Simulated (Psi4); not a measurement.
**B3LYP/6-31G(d) (spherical functions) run of C3H6O (SMILES CC1CO1)**

Aim: the energy change on altering one bond length of C3H6O at B3LYP/6-31G* (spherical functions), from 2 runs. 

The calculation is run with Psi4 1.11.

1 further run of the same task is left out (set aside as unsound or not needed).

**What was measured.**

NIST CCCBDB quotes, for the gas: dipole moment 2.01 D.

The results are compared with them further down.

## 1. The molecule

The species is C3H6O (10 atoms), meant as a singlet with charge 0. SMILES: `CC1CO1`. The coordinates come from a PBE0-D4/def2-TZVP relaxation.

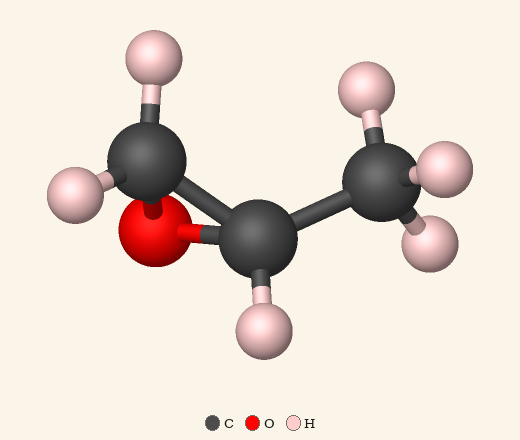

The structure, seen from a chosen angle (carbon dark grey, oxygen red, hydrogen pink).

## 2. A single-point energy at B3LYP/6-31G(d) (spherical functions)

Contents of c3h6o.xyz:

```xyz
10
C3H6O
C      0.210800     0.403200    -1.162600
C      0.448800    -0.233800     0.169000
C     -0.546800    -0.202400     1.234900
O     -0.330600    -1.380700     0.475800
H     -0.858600     0.462700    -1.372600
H      0.629100     1.412900    -1.185300
H      0.685000    -0.176600    -1.958300
H      1.492600    -0.328400     0.468200
H     -1.496300     0.297800     1.056000
H     -0.234000    -0.254600     2.274900
```

Contents of job.py:

```python
import psi4

psi4.set_memory('1600 MB')
psi4.set_num_threads(1)
psi4.core.set_output_file('psi4.out', False)

with open('c3h6o.xyz') as f:
    atoms = ''.join(f.readlines()[2:])
m = psi4.geometry('0 1\n' + atoms + 'symmetry c1\nno_reorient\nno_com')

options = {'basis': '6-31G*', 'puream': True, 'e_convergence': 1e-09, 'd_convergence': 1e-08, 'scf_type': 'pk', 'dft_radial_points': 99, 'dft_spherical_points': 590}
psi4.set_options(options)

E, wfn = psi4.energy("b3lyp", return_wfn=True)
psi4.oeprop(wfn, "WIBERG_LOWDIN_INDICES", "LOWDIN_CHARGES", "QUADRUPOLE")
print('E =', round(E, 9))
for k, v in sorted(psi4.core.scalar_variables().items()):
    print(f'{k:45s} {v:18.10f}')
```

On the command line:

```bash
$ python job.py
```

psi4.out:

```text
[...]
  Running in c1 symmetry.
[...]
  Nuclear repulsion =  125.391482088641496
[...]
  Multiplicity = 1
[...]
  Nalpha       = 16
  Nbeta        = 16
[...]
    Number of basis functions: 68
[...]
   @RKS iter   1:  -192.86873967937714   -1.62952e-01   9.85027e-03 DIIS/ADIIS
[...]
   @RKS iter  11:  -193.10440489247412   -1.47793e-12   4.83697e-09 DIIS
[...]
    Orbital Energies [Eh]
    ---------------------
    Doubly Occupied:
       1A    -19.145834     2A    -10.232649     3A    -10.224421
       4A    -10.174464     5A     -1.073216     6A     -0.746443
       7A     -0.657451     8A     -0.594815     9A     -0.507330
      10A     -0.467067    11A     -0.426682    12A     -0.403487
      13A     -0.374422    14A     -0.366430    15A     -0.297163
      16A     -0.262321
[...]
  @RKS Final Energy:  -193.10440489247412
   => Energetics <=
    Nuclear Repulsion Energy =            125.3914820886414958
    One-Electron Energy =                -509.2985744704316176
    Two-Electron Energy =                 212.7689577606988109
    DFT Exchange-Correlation Energy =     -21.9662702713828395
    Empirical Dispersion Energy =           0.0000000000000000
    VV10 Nonlocal Energy =                  0.0000000000000000
    Total Energy =                       -193.1044048924741219
[...]
 Multipole Moments:
 ------------------------------------------------------------------------------------
     Multipole            Electronic (a.u.)      Nuclear  (a.u.)        Total (a.u.)
 ------------------------------------------------------------------------------------
 L = 1.  Multiply by 2.5417464519 to convert [e a0] to [Debye]
 Dipole X            :          3.4954708           -3.3073987            0.1880721
 Dipole Y            :         19.3090087          -18.5756299            0.7333789
 Dipole Z            :         -8.5320840            8.5738764            0.0417924
 Magnitude           :                                                    0.7582627
 L = 2.  Multiply by 1.3450342976 to convert [e a0^2] to [Debye ang]
 Quadrupole XX       :        -54.2043582           36.6647333          -17.5396249
 Quadrupole XY       :        -14.0669420           13.1790811           -0.8878609
[...]
```

On the terminal:

```text
E = -193.104404892
CURRENT ENERGY                                   -193.1044048925
CURRENT REFERENCE ENERGY                         -193.1044048925
DD SOLVATION ENERGY                                 0.0000000000
DFT FUNCTIONAL TOTAL ENERGY                      -193.1044048925
DFT TOTAL ENERGY                                 -193.1044048925
DFT VV10 ENERGY                                     0.0000000000
DFT XC ENERGY                                     -21.9662702714
GRID ELECTRONS ALPHA                               15.9999996768
GRID ELECTRONS BETA                                15.9999996768
GRID ELECTRONS TOTAL                               31.9999993536
NUCLEAR REPULSION ENERGY                          125.3914820886
ONE-ELECTRON ENERGY                              -509.2985744704
PCM POLARIZATION ENERGY                             0.0000000000
PE ENERGY                                           0.0000000000
SCF ITERATION ENERGY                             -193.1044048925
SCF ITERATIONS                                     11.0000000000
SCF TOTAL ENERGY                                 -193.1044048925
TWO-ELECTRON ENERGY                               212.7689577607
XC GRID RADIAL POINTS                              99.0000000000
XC GRID SPHERICAL POINTS                          590.0000000000
XC GRID TOTAL POINTS                           547479.0000000000
```

Run time: 19 s. Hardware: 1 thread of Intel Xeon at 2.70GHz, shared host; peak memory 0.78 GiB.

## 3. The distorted shape

Contents of calc.in:

```
memory 1600 mb

molecule system {
  0 1
  C     -0.624233     0.478879    -1.401958
  C     -0.386233    -0.158121    -0.070358
  C     -1.381833    -0.126721     0.995542
  O     -1.165633    -1.305021     0.236442
  H     -1.693633     0.538379    -1.611958
  H     -0.205933     1.488579    -1.424658
  H     -0.150033    -0.100921    -2.197658
  H      1.492600    -0.328400     0.468200
  H     -2.331333     0.373479     0.816642
  H     -1.069033    -0.178921     2.035542
  symmetry c1
  no_reorient
  no_com
}

set globals {
  basis 6-31G*
  puream true
  e_convergence 1e-09
  d_convergence 1e-08
  scf_type pk
  dft_radial_points 99
  dft_spherical_points 590
}

e_tot, wfn = energy('b3lyp', return_wfn=True)
oeprop(wfn, 'MULLIKEN_CHARGES', 'QUADRUPOLE', 'DIPOLE')
```

On the command line:

```bash
$ psi4 -n 1 calc.in calc.out
```

calc.out:

```text
[...]
  Running in c1 symmetry.
[...]
  Nuclear repulsion =  122.659900113062662
[...]
  Multiplicity = 1
[...]
  Nalpha       = 16
  Nbeta        = 16
[...]
    Number of basis functions: 68
[...]
   @RKS iter   1:  -192.67414874799911   -1.93315e-01   1.06717e-02 DIIS/ADIIS
[...]
   @RKS iter  13:  -192.98607436700564   -4.66116e-12   1.99702e-09 DIIS
[...]
    Orbital Energies [Eh]
    ---------------------
    Doubly Occupied:
       1A    -19.177515     2A    -10.287833     3A    -10.241706
       4A    -10.192330     5A     -1.096723     6A     -0.756685
       7A     -0.673022     8A     -0.581420     9A     -0.502083
      10A     -0.474049    11A     -0.438189    12A     -0.417661
      13A     -0.391103    14A     -0.326911    15A     -0.308489
      16A     -0.254232
[...]
  @RKS Final Energy:  -192.98607436700564
   => Energetics <=
    Nuclear Repulsion Energy =            122.6599001130626618
    One-Electron Energy =                -503.3693214972088867
    Two-Electron Energy =                 209.5409177588912826
    DFT Exchange-Correlation Energy =     -21.8175707417506572
    Empirical Dispersion Energy =           0.0000000000000000
    VV10 Nonlocal Energy =                  0.0000000000000000
    Total Energy =                       -192.9860743670056422
[...]
 Multipole Moments:
 ------------------------------------------------------------------------------------
     Multipole            Electronic (a.u.)      Nuclear  (a.u.)        Total (a.u.)
 ------------------------------------------------------------------------------------
 L = 1.  Multiply by 2.5417464519 to convert [e a0] to [Debye]
 Dipole X            :         51.8052920          -52.2248926           -0.4196006
 Dipole Y            :         14.8761111          -14.1422398            0.7338713
 Dipole Z            :          5.3366607           -5.4480766           -0.1114159
 Magnitude           :                                                    0.8526695
 L = 2.  Multiply by 1.3450342976 to convert [e a0^2] to [Debye ang]
 Quadrupole XX       :       -151.5506128          133.1955204          -18.3550924
 Quadrupole XY       :        -35.2563824           33.6396483           -1.6167341
[...]
  Mulliken Charges: (a.u.)
   Center  Symbol    Alpha    Beta     Spin     Total
       1     C     3.24027  3.24027  0.00000 -0.48054
       2     C     2.87389  2.87389  0.00000  0.25221
       3     C     3.05668  3.05668  0.00000 -0.11336
       4     O     4.20175  4.20175  0.00000 -0.40350
       5     H     0.41628  0.41628  0.00000  0.16744
       6     H     0.41572  0.41572  0.00000  0.16857
       7     H     0.41082  0.41082  0.00000  0.17837
       8     H     0.54185  0.54185  0.00000 -0.08371
       9     H     0.42500  0.42500  0.00000  0.15001
      10     H     0.41775  0.41775  0.00000  0.16451
[...]
```

Wall time 19 s (1 thread of Intel Xeon at 2.70GHz, shared host); peak memory 1.3 GiB.

## 4. What came out

Level: B3LYP/6-31G* (spherical functions).

| quantity | value |
| --- | --- |
| first shape: total energy | -193.10440 Eh |
| first shape: dipole moment | 1.93 D |
| first shape: HOMO energy | -7.14 eV |
| first shape: LUMO energy | 2.91 eV |
| first shape: HOMO–LUMO gap | 10.05 eV |
| distorted shape: total energy | -192.98607 Eh |
| distorted shape: dipole moment | 2.17 D |
| distorted shape: HOMO energy | -6.92 eV |
| distorted shape: LUMO energy | -1.54 eV |
| distorted shape: HOMO–LUMO gap | 5.38 eV |
| energy change with the C2–H8 bond stretched from 1.090 to 1.962 Å | 3.220 eV |

In words: With the C2–H8 bond stretched from 1.090 to 1.962 Å the energy rises by 3.22 eV (311 kJ/mol). The first shape isn't relaxed at this level, so the change isn't measured from a minimum. A restricted reference can't describe the breaking bond well at this length. Experiment gives 2.01 D for the dipole moment (NIST CCCBDB), so the computed value is 0.08 D (4 %) too low. Mulliken charges (distorted shape) run from -0.48 on C1 to +0.25 on C2; they depend strongly on the basis.
